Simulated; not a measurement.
## The complex V_S-H in MgS (F-43m) at charge +1

Aim: the structure, spin and electronic states of V_S-H in MgS (F-43m) with charge +1. The model is a cell of 54 host atoms with 1 S taken out and 1 H put in.

Program: an electronic-structure code. Level of theory: plane-wave PAW DFT, r2SCAN; relaxation and single points of a defect supercell at fixed charge in a uniform background. Results are calculated unless marked as measured.

## Step 1: The starting structure

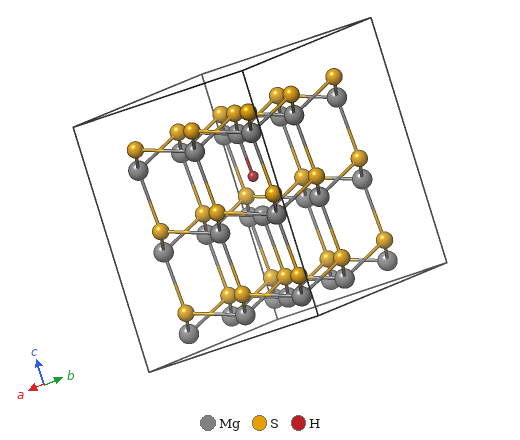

Start, viewed slightly off an axis; magnesium grey, sulfur orange, hydrogen red.

The cell holds 54 atoms: 27 Mg, 26 S and 1 H. Its edges and angles: a = 12.014 Å, b = 12.014 Å, c = 12.014 Å, α = 60.0°, β = 60.0°, γ = 60.0°. It derives from MgS (space group F-43m). Nearest the centre at fractional (0.417, 0.417, 0.417): H54 at 0.75 Å, Mg44 at 2.45 Å, Mg32 at 2.45 Å, Mg28 at 2.45 Å, Mg27 at 2.45 Å, S43 at 4.00 Å, S31 at 4.00 Å, S29 at 4.00 Å. The cell carries charge +1.

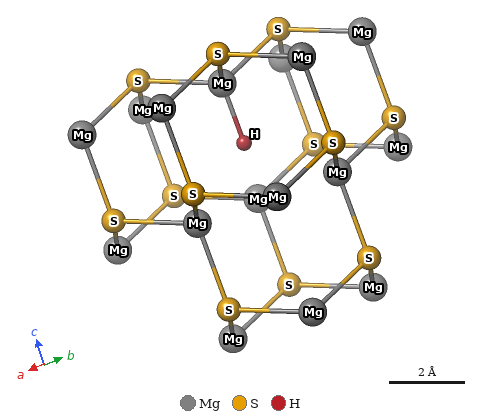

The atoms within 5 Å of the centre.

Screening for the image-charge correction: ε∞ = 4.14, ε0 = 6.73, computed on the host (DFPT, PBEsol, on the r2SCAN cell), and a cell off the functional's own equilibrium shifts the ionic part.

The cell's shortest repeat is 12.0 Å.

Spin is on, and the cell's moment is fixed at 2 μB.

## Step 2: Geometry, r2SCAN

Random displacements of about 0.05 Å break the site symmetry at the start, so that the relaxation can reach a distorted minimum if there is one. Forces are taken at one point at (¼, ¼, ¼). The cell holds 1 electron fewer than the neutral one, with a uniform background that keeps it neutral on the whole. The moment is locked at 2 μB to get this spin state; other moments, where tried, are runs of their own.

The input, qp1_M2.relax/input.yaml:

```yaml
crystal:
  lattice:
    - [0.0, 8.49516063, 8.49516063]
    - [8.49516063, 0.0, 8.49516063]
    - [8.49516063, 8.49516063, 0.0]
  atoms:
    - { symbol: Mg, position: [0.0, 0.0, 0.0] }
    - { symbol: S, position: [0.08333333, 0.08333333, 0.08333333] }
    - { symbol: Mg, position: [0.0, 0.0, 0.33333333] }
    - { symbol: S, position: [0.08333333, 0.08333333, 0.41666667] }
    - { symbol: Mg, position: [0.0, 0.0, 0.66666667] }
    - { symbol: S, position: [0.08333333, 0.08333333, 0.75] }
    - { symbol: Mg, position: [0.0, 0.33333333, 0.0] }
    - { symbol: S, position: [0.08333333, 0.41666667, 0.08333333] }
    - { symbol: Mg, position: [0.0, 0.33333333, 0.33333333] }
    - { symbol: S, position: [0.08333333, 0.41666667, 0.41666667] }
    - { symbol: Mg, position: [0.0, 0.33333333, 0.66666667] }
    - { symbol: S, position: [0.08333333, 0.41666667, 0.75] }
    - { symbol: Mg, position: [0.0, 0.66666667, 0.0] }
    - { symbol: S, position: [0.08333333, 0.75, 0.08333333] }
    - { symbol: Mg, position: [0.0, 0.66666667, 0.33333333] }
    - { symbol: S, position: [0.08333333, 0.75, 0.41666667] }
    - { symbol: Mg, position: [0.0, 0.66666667, 0.66666667] }
    - { symbol: S, position: [0.08333333, 0.75, 0.75] }
    - { symbol: Mg, position: [0.33333333, 0.0, 0.0] }
    - { symbol: S, position: [0.41666667, 0.08333333, 0.08333333] }
    - { symbol: Mg, position: [0.33333333, 0.0, 0.33333333] }
    - { symbol: S, position: [0.41666667, 0.08333333, 0.41666667] }
    - { symbol: Mg, position: [0.33333333, 0.0, 0.66666667] }
    - { symbol: S, position: [0.41666667, 0.08333333, 0.75] }
    - { symbol: Mg, position: [0.33333333, 0.33333333, 0.0] }
    - { symbol: S, position: [0.41666667, 0.41666667, 0.08333333] }
    - { symbol: Mg, position: [0.33333333, 0.33333333, 0.33333333] }
    - { symbol: Mg, position: [0.33333333, 0.33333333, 0.66666667] }
    - { symbol: S, position: [0.41666667, 0.41666667, 0.75] }
    - { symbol: Mg, position: [0.33333333, 0.66666667, 0.0] }
    - { symbol: S, position: [0.41666667, 0.75, 0.08333333] }
    - { symbol: Mg, position: [0.33333333, 0.66666667, 0.33333333] }
    - { symbol: S, position: [0.41666667, 0.75, 0.41666667] }
    - { symbol: Mg, position: [0.33333333, 0.66666667, 0.66666667] }
    - { symbol: S, position: [0.41666667, 0.75, 0.75] }
    - { symbol: Mg, position: [0.66666667, 0.0, 0.0] }
    - { symbol: S, position: [0.75, 0.08333333, 0.08333333] }
    - { symbol: Mg, position: [0.66666667, 0.0, 0.33333333] }
    - { symbol: S, position: [0.75, 0.08333333, 0.41666667] }
    - { symbol: Mg, position: [0.66666667, 0.0, 0.66666667] }
    - { symbol: S, position: [0.75, 0.08333333, 0.75] }
    - { symbol: Mg, position: [0.66666667, 0.33333333, 0.0] }
    - { symbol: S, position: [0.75, 0.41666667, 0.08333333] }
    - { symbol: Mg, position: [0.66666667, 0.33333333, 0.33333333] }
    - { symbol: S, position: [0.75, 0.41666667, 0.41666667] }
    - { symbol: Mg, position: [0.66666667, 0.33333333, 0.66666667] }
    - { symbol: S, position: [0.75, 0.41666667, 0.75] }
    - { symbol: Mg, position: [0.66666667, 0.66666667, 0.0] }
    - { symbol: S, position: [0.75, 0.75, 0.08333333] }
    - { symbol: Mg, position: [0.66666667, 0.66666667, 0.33333333] }
    - { symbol: S, position: [0.75, 0.75, 0.41666667] }
    - { symbol: Mg, position: [0.66666667, 0.66666667, 0.66666667] }
    - { symbol: S, position: [0.75, 0.75, 0.75] }
    - { symbol: H, position: [0.391223, 0.391223, 0.492998] }
  host:
    repeats: [3, 3, 3]
    atoms:
      - { symbol: Mg, position: [0.0, 0.0, 0.0] }
      - { symbol: S, position: [0.25, 0.25, 0.25] }
total_charge: 1
basis:
  ecutwfc: 500
  xc_grid: 2
hamiltonian:
  xc: r2scan
  pseudopotentials: { kind: paw, paw: { folder: soft_1 } }
kpoints:
  mp_grid: { grid: [1, 1, 1], shift: [0.25, 0.25, 0.25] }
magnetization:
  spin_polarized: true
  initial_magnetization: 2
  spin_locking: { lock_magnetization: hard }
scf:
  occupations: { method: fixed }
  max_iter: 100
output:
  forces: true
  charged_corrections:
    epsilon: 4.14
    static_epsilon: 6.73
    defect_position: [0.416667, 0.416667, 0.416667]
relax:
  f_tol: 0.02
  max_steps: 80
  random_displacement: { amplitude: 0.05, seed: 5632 }
checkpoint:
  write: "../qp1_M2.relax.run"
  compress: false
  write_wavefunctions: true
  write_every: 100000
```

Run with:

```console
> dft run input.yaml --threads 4 --pin off --max-ram 15073MiB --backend cpu --events-out ev --progress --plain --runs-dir out
```

Numbers of over 12 decimals in the logs are rounded to 6 here.

Output:

```text
[... repeated set-up lines and file paths are left out, and long positions are rounded to six places ...]
Warning: This run holds its total moment fixed (magnetization.spin_locking.lock_magnetization: hard) and mixes its density by anderson or broyden (scf.mixing.algorithm, typed or taken by auto). [...]
Engine: dft, x86_64-unknown-linux-gnu
Pseudopotentials: kind: paw
Pseudopotential: Mg, paw, valence charge 10, recommended cutoff 500 eV (meta_gga), soft_1/Mg.paw
Pseudopotential: S, paw, valence charge 6, recommended cutoff 500 eV (meta_gga), soft_1/S.paw
Pseudopotential: H, paw, valence charge 1, recommended cutoff 500 eV (meta_gga), soft_1/H.paw
Functional definition: r2SCAN
  parameter k0 = 0.174
  parameter k1 = 0.065
  parameter a1 = 4.9479
  exchange = r2scan_x(k0 = k0, k1 = k1, a1 = a1)
  correlation = r2scan_c
Crystal: 54 atoms, lattice volume = 1226.153 Å³
Basis set: ecut = 500 eV, 30923 PW (Γ), exchange–correlation on 180×180×180 points (8 copies of the dense FFT grid, shifted against one another)
Bands: 268, of which v1, the nominal top of the filled ones, is band 213 counted from 1 (212 counted from 0)
Symmetry: 1 space group operations
k-points: 1
Non-local potential: Mg, projectors of the file, l = 0: 3, l = 1: 2, l = 2: 1
Non-local potential: S, projectors of the file, l = 0: 2, l = 1: 2, l = 2: 1
Non-local potential: H, projectors of the file, l = 0: 2, l = 1: 1
PAW form: soft (Blöchl's): semilocal exchange-correlation on the pseudo side does not see the compensation charge
PAW frozen core: Mg, regenerated for the run's functional (the file was generated under x = pbe(κ = 0.804, μ = 0.219515), c = pbe(β = 0.066725))
PAW frozen core: S, regenerated for the run's functional (the file was generated under x = pbe(κ = 0.804, μ = 0.219515), c = pbe(β = 0.066725))
PAW one-centre angular grid: Mg, 302 points (default); XC on 224 Gauss nodes
PAW one-centre angular grid: S, 302 points (default); XC on 160 Gauss nodes
PAW one-centre angular grid: H, 302 points (default); XC on 160 Gauss nodes
Initial density: superposition of atomic densities (chi_scale 0.1, normalization cell, long waves kept (reshape's long-wave potential 0.18 eV rms))
Starting moments: Σ|m| = 2 μB on 54 of 54 sites
Initial wavefunctions: pseudopotential atomic-orbital guess
Functional: x = r2scan, c = r2scan; τ floored in thin density (d = 2e-4 eV/Å³)
SCF iter   1: F=—  HF=-75662.974117 eV  |F-HF|=—  |Δ(HF+E_count)|=         —  Δρ=2.38e-2 (↑2.03e-2 ↓2.38e-2)  dr2=2.05e1  dr2_τ=9.13e-2  dr2_m=1.12e-1  M=2.000 μB ∫|m|=2.016 μB  β_m=1.20  ethr=3.10e-3  ⟨swp⟩=5.0  Hψ=1558  notcnv=0  defer=96
preconditioner: auto → Resta (q_TF=auto, 2.288 Å⁻¹)  ε∞=3.1  [insulator: Δε(μ)=0.035 eV  Ē_g=10.480 eV  n_scr=258 (ndim 8)  ℏωp=15.3 eV  f_vac=0.000  ε∞_Penn≈3.1]
spin=Collinear: Resta preconditioning applied to the charge; magnetization (m = ρ↑ − ρ↓) channel mixes plain (no charge-response kernel on spin).
SCF iter   2: F=—  HF=-75662.886088 eV  |F-HF|=—  |Δ(HF+E_count)|=   8.80e-2  Δρ=1.57e-2 (↑1.57e-2 ↓1.48e-2)  dr2=1.07e1  dr2_τ=3.39e-2  dr2_m=4.64e-3  M=2.000 μB ∫|m|=2.173 μB  β_m=1.20  ethr=3.10e-3  ⟨swp⟩=3.0  Hψ=746  notcnv=0  defer=101  κ⁻¹=1.0e0(r=1)
SCF iter   3: F=—  HF=-75664.141695 eV  |F-HF|=—  |Δ(HF+E_count)|=    1.26e0  Δρ=4.51e-3 (↑4.20e-3 ↓4.51e-3)  dr2=9.08e-1  dr2_τ=1.59e-2  dr2_m=3.77e-2  M=2.000 μB ∫|m|=2.227 μB  β_m=1.20  ethr=2.52e-3  ⟨swp⟩=3.0  Hψ=836  notcnv=0  defer=105  κ⁻¹=3.9e-2(r=2)
SCF iter   4: F=—  HF=-75664.566670 eV  |F-HF|=—  |Δ(HF+E_count)|=   4.25e-1  Δρ=3.17e-3 (↑2.83e-3 ↓3.17e-3)  dr2=4.51e-1  dr2_τ=2.38e-3  dr2_m=2.84e-3  M=2.000 μB ∫|m|=2.156 μB  β_m=1.20  ethr=2.13e-4  ⟨swp⟩=2.5  Hψ=740  notcnv=0  defer=106  κ⁻¹=1.1e-2(r=3)
SCF iter   5: F=—  HF=-75664.643729 eV  |F-HF|=—  |Δ(HF+E_count)|=   7.71e-2  Δρ=1.85e-3 (↑1.50e-3 ↓1.85e-3)  dr2=1.46e-1  dr2_τ=1.17e-3  dr2_m=8.02e-3  M=2.000 μB ∫|m|=2.175 μB  β_m=1.20  ethr=1.06e-4  ⟨swp⟩=3.5  Hψ=634  notcnv=0  defer=106  κ⁻¹=7.6e-3(r=4)
SCF iter   6: F=—  HF=-75664.667266 eV  |F-HF|=—  |Δ(HF+E_count)|=   2.35e-2  Δρ=1.23e-3 (↑1.06e-3 ↓1.23e-3)  dr2=8.56e-2  dr2_τ=3.52e-4  dr2_m=1.29e-3  M=2.000 μB ∫|m|=2.162 μB  β_m=1.20  ethr=3.42e-5  ⟨swp⟩=2.0  Hψ=448  notcnv=0  defer=106  κ⁻¹=1.7e-3(r=5)
SCF iter   7: F=—  HF=-75664.675004 eV  |F-HF|=—  |Δ(HF+E_count)|=   7.74e-3  Δρ=8.92e-4 (↑5.09e-4 ↓8.92e-4)  dr2=2.79e-2  dr2_τ=1.38e-4  dr2_m=2.03e-3  M=2.000 μB ∫|m|=2.151 μB  β_m=1.20  ethr=2.01e-5  ⟨swp⟩=3.0  Hψ=586  notcnv=0  defer=106  κ⁻¹=4.8e-4(r=6)
SCF iter   8: F=—  HF=-75664.679159 eV  |F-HF|=—  |Δ(HF+E_count)|=   4.15e-3  Δρ=9.40e-4 (↑3.89e-4 ↓9.40e-4)  dr2=2.53e-2  dr2_τ=8.48e-5  dr2_m=1.83e-3  M=2.000 μB ∫|m|=2.143 μB  β_m=1.20  ethr=6.54e-6  ⟨swp⟩=2.0  Hψ=531  notcnv=0  defer=106  κ⁻¹=4.7e-4(r=7)
SCF iter   9: F=—  HF=-75664.681235 eV  |F-HF|=—  |Δ(HF+E_count)|=   2.08e-3  Δρ=9.14e-4 (↑3.88e-4 ↓9.14e-4)  dr2=2.55e-2  dr2_τ=7.75e-5  dr2_m=1.40e-3  M=2.000 μB ∫|m|=2.142 μB  β_m=1.20  ethr=5.95e-6  ⟨swp⟩=2.0  Hψ=531  notcnv=0  defer=106  κ⁻¹=3.7e-5(r=8)
[...]
relax step  12: F+E_penalty+E_count = -75665.66723739 eV  Δ(F+E_penalty+E_count) = +2.158e-4 eV  max|allowed force component| = 2.438e-2 eV/Å  Δτ_max = 0.0194 Å  (15 SCF iters, dr2 threshold 4.56e-7 eV, rejected (line search))
[...]
relax step  13: F+E_penalty+E_count = -75665.66839231 eV  Δ(F+E_penalty+E_count) = -9.391e-4 eV  max|allowed force component| = 6.812e-3 eV/Å  Δτ_max = 0.0094 Å  (15 SCF iters, accepted)
NSCF: frozen V_eff on 1 k-points
the band table was solved once a step of the walk had ended and its energy, with any forces and stress, was formed, with the checks that follow a solve (2621 applications of the Hamiltonian). They found nothing against the state; [...]
iter 1 solved again at ethr=1.64e-12 eV; its pass at ethr=3.10e-3 eV (dr2=6.98e-9 eV) is discarded
SCF iter   1: F=—  HF=-75665.668392 eV  |F-HF|=—  |Δ(HF+E_count)|=         —  Δρ=4.45e-7 (↑3.79e-7 ↓4.45e-7)  dr2=7.01e-9  dr2_τ=5.51e-11  dr2_m=4.12e-10  M=2.000 μB ∫|m|=2.162 μB  β_m=1.20  ethr=1.64e-12  ⟨swp⟩=2.0  Hψ=1918  notcnv=0
SCF iter   2: F=-75665.668392 eV  HF=-75665.668392 eV  |F-HF|=2.10e-9  |Δ(HF+E_count)|=   2.78e-9  Δρ=3.23e-7 (↑2.67e-7 ↓3.23e-7)  dr2=3.68e-9  dr2_τ=2.15e-11  dr2_m=7.10e-11  M=2.000 μB ∫|m|=2.162 μB  ethr=1.64e-12  ⟨swp⟩=2.0  Hψ=968  notcnv=0
SCF 14 converged in 2 iterations: F = -75665.668392 eV  dr2 = 3.68e-9
NSCF: frozen V_eff on 1 k-points
the band table was solved once a step of the walk had ended and its energy, with any forces and stress, was formed, with the checks that follow a solve (1781 applications of the Hamiltonian). They found nothing against the state; [...]
SCF converged after 2 iterations
Stability not checked: this state was not tested for a lower state beside it, because the mixer in use, unlike msr1, does not test its closes by its own steps (another_mixer; see scf.mixing.algorithm and scf.lower_state_search)
Magnetization: 2.0000 μB (214.0000 up, 212.0000 down)
Absolute magnetization: 2.1546 μB (∫|ρ↑−ρ↓|, with the PAW one-centre terms)
Spin contamination: 0.0049 ħ² per cell (⟨S²⟩ above its minimum at these occupations)
Per-site moments (μB) at R_I (Å): [(0.000979961, 1.008545), (0.022790, 1.008545), (0.00178662, 1.009190), [... 51 left out ...]
Free energy (F): -75665.668392 eV
Harris-Foulkes:  -75665.668392 eV  (|F-HF|=2.10e-9)
Internal energy: -75665.668392 eV  (E = F + TS)
E sigma→0 (E₀):  -75665.668392 eV
Fermi energy:    4.004932 (↑ 5.322230, ↓ 2.649203) eV
--- Per-component energies (eV) ---
  E_band       = -10522.477754
  E_kinetic    = 4664.640291
  E_local      = -53651.443226  (includes V_loc(G=0)·N_el)
  E_nonlocal   = 6156.550071
  E_hartree    = 18659.714122
  E_xc         = -2883.407052
  E_vxc        = -3321.188140  (∫ρ·V_xc dr)
  E_paw        = -24278.188930  (= ΣΔE_a)
  E_vpaw       = -1864.393949  (= ΣTr[D̂ρ^β])
  E_aug_tail   = -0.000631  (compensation charges beyond the density's cutoff)
  E_vtau       = 173.929604  (kinetic-family band-sum trace: ∫τ·v_τ [+ j·A + Jᵃ·Aᵃ] dr)
  E_ewald      = -24329.971483
  E_core_change = -3.561552  (= ΣΔE_core)
  E_smearing   = -0.000000  (= −TS)
  E_closure    = -0.000000  (closes the sum)
  E_deformation_potential = 10.281317  (in the stress; not in F)
  Σ components = -75665.668392   (vs F -75665.668392, Δ=0.00e0)
--- Forces (eV/Å), atoms counted from 1 ---
  atom   1  Mg     0.00002661    -0.00103582     0.00089443
  atom   2  S      0.00190526    -0.00074976    -0.00079869
  [... 23 atoms left out ...]
  atom  26  S      0.00351812    -0.00076182     0.00036329
  atom  27  Mg    -0.00105147     0.00267860     0.00141864
  atom  28  Mg    -0.00004580    -0.00150253    -0.00049282
  atom  29  S      0.00148588     0.00106041    -0.00114309
  [... 1 atom left out ...]
  atom  31  S      0.00056237     0.00003162    -0.00133486
  atom  32  Mg     0.00265520     0.00013157     0.00205343
  [... 6 atoms left out ...]
  atom  39  S      0.00004390    -0.00024054    -0.00245525
  [... 3 atoms left out ...]
  atom  43  S      0.00018085    -0.00087138    -0.00101460
  atom  44  Mg    -0.00064635    -0.00157188    -0.00179881
  [... 9 atoms left out ...]
  atom  54  H     -0.00214104     0.00641801    -0.00377008
  max |Σ_I F_I| component: 3.39e-2 eV/Å
--- Charged-cell corrections in eV (Makov–Payne, q = +1.000 e, ε = 6.730) ---
  F (periodic)     = -75665.668392  (uncorrected; the corrections below are reported, never added to it)
  E_corr1          = +0.288690  (monopole, q²α_M/2εL)
  F Makov-Payne    = -75665.379703  (F + E_corr1; no measured alignment; for a localised charge, not one spread in a band: unchecked)
  no potential alignment in this run, which stands beside a crystal: run the host's input off dft write-host-input, and read the two finished runs by dft place-levels (neither reads a slab, a wire or a sheet, whose cell leaves a vacuum)
--- Band table (eV) ---
  k-point 0 ↑: bands = ["-74.1085", "-74.0533", "-73.9783", "-73.9657", [... 260 left out ...] "10.9445", "10.9465", "10.9909", "11.0770"]
  k-point 0 ↓: bands = ["-74.0890", "-74.0297", "-73.9777", "-73.9655", [... 260 left out ...] "10.9747", "10.9928", "11.0370", "11.1069"]
--- Relaxed structure (13 steps of the walk, 11 accepted, 0 SCFs on fresh bases) ---
  F+E_penalty+E_count = -75665.66839231 eV   max|allowed force component| = 6.812e-3 eV/Å
  atoms:
    - { symbol: Mg, position: [-0.001922, 0.001692, 0.000359] }
    - { symbol: S, position: [0.080964, 0.085395, 0.083017] }
    [... 23 atoms left out ...]
    - { symbol: S, position: [0.416123, 0.419232, 0.079023] }
    - { symbol: Mg, position: [0.325476, 0.356259, 0.327714] }
    - { symbol: Mg, position: [0.354412, 0.327902, 0.659293] }
    - { symbol: S, position: [0.418607, 0.418314, 0.752543] }
    [... 1 atom left out ...]
    - { symbol: S, position: [0.416382, 0.751905, 0.078346] }
    - { symbol: Mg, position: [0.325242, 0.657860, 0.326833] }
    [... 6 atoms left out ...]
    - { symbol: S, position: [0.748648, 0.080153, 0.419604] }
    [... 3 atoms left out ...]
    - { symbol: S, position: [0.742519, 0.413074, 0.099300] }
    - { symbol: Mg, position: [0.657027, 0.328519, 0.356136] }
    [... 9 atoms left out ...]
    - { symbol: H, position: [0.478317, 0.361822, 0.480454] }
```

Elapsed: 17 min, on 4 threads of Intel Xeon Platinum 8259CL at 2.50GHz (Skylake/Cascade Lake), shared host; peak memory 5 GiB.

The steps of the relaxation:

| step | energy less that of the first step (eV) | largest force component (eV/Å) |
| --- | --- | --- |
| 1 | 0.0000 | 0.6481 |
| 2 | -0.5515 | 0.2839 |
| 3 | -0.6810 | 0.1525 |
| 4 | -0.7655 | 0.2055 |
| 5 | -0.8563 | 0.2258 |
| 6 | -0.9372 | 0.2901 |
| 7 | -0.9761 | 0.0736 |
| 8 | -0.9743 | 0.0766 |
| 9 | -0.9813 | 0.0222 |
| 10 | -0.9829 | 0.0324 |
| 11 | -0.9842 | 0.0263 |
| 12 | -0.9840 | 0.0244 |
| 13 | -0.9851 | 0.0068 |

Relaxation steps 8, 12 were tried and not accepted.

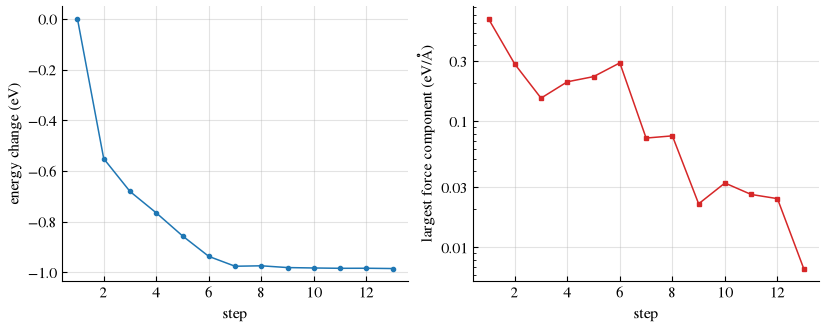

Energy and largest force along the relaxation.

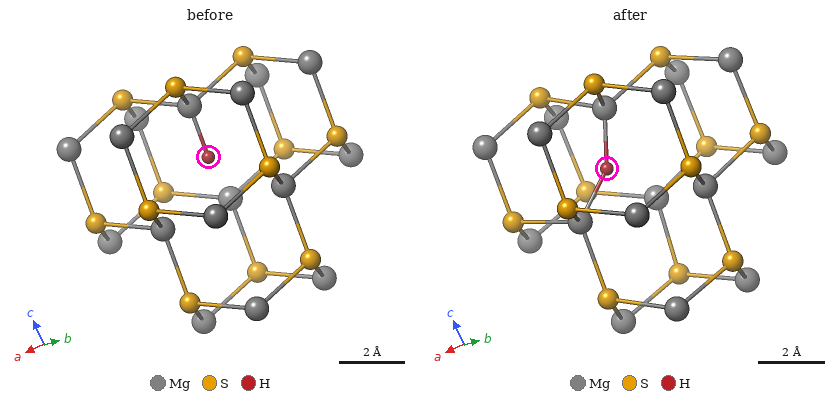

Before and after: the atoms that start within 5 Å of the centre. H54, which moves most, is ringed if it is among them.

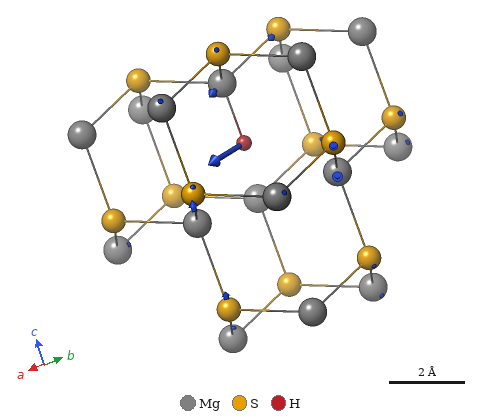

Displacements in the relaxation from the typed sites near the centre, exaggerated, the mean shift taken out; the longest in the cell stands for 0.87 Å.

The atoms that moved most (Å, from the sites as typed, ahead of the random displacement, the mean shift of all atoms taken out):

| atom | dx | dy | dz | length |
| --- | --- | --- | --- | --- |
| H54 | -0.361 | 0.631 | 0.487 | 0.875 |
| Mg32 | -0.135 | -0.126 | -0.147 | 0.236 |
| Mg44 | 0.148 | 0.109 | -0.126 | 0.223 |
| Mg27 | 0.142 | -0.117 | 0.125 | 0.223 |
| Mg28 | -0.113 | 0.114 | 0.130 | 0.207 |
| S33 | -0.092 | -0.090 | -0.107 | 0.167 |
| S43 | 0.101 | 0.070 | -0.097 | 0.156 |
| S12 | -0.086 | 0.071 | 0.087 | 0.141 |

The largest force component ends at 0.0068 eV/Å, within the tolerance of 0.02 eV/Å. The energy fell by 0.99 eV, counted from the randomly displaced start.

Neighbours of the ideal centre at the end:

| atom | distance (Å) |
| --- | --- |
| H54 | 1.070 |
| Mg44 | 2.367 |
| Mg27 | 2.369 |
| Mg32 | 2.376 |
| Mg28 | 2.388 |
| S43 | 3.864 |
| S33 | 3.871 |
| S12 | 3.884 |
| S22 | 3.893 |

Neighbours of the added atoms: H54: Mg28 1.88, Mg44 1.88, Mg32 3.12 Å.

[end of part 1 of 2]

[Logs are printed without paths, hosts, clocks, repeated set-up lines and the standing remarks that a program may print on its own settings, such as how far it seeks lower states.]

[Hosts, paths, dates, database ids (printed as entryN), source tags and the programs' standing remarks are cut or masked in the printed files.]

[A defect's name tells the site on which it was built; relaxed atoms can leave that site.]

[For some hosts the program warned that the k-mesh of the response run may be too coarse for force constants and the static dielectric constant; such warnings are not shown here.]
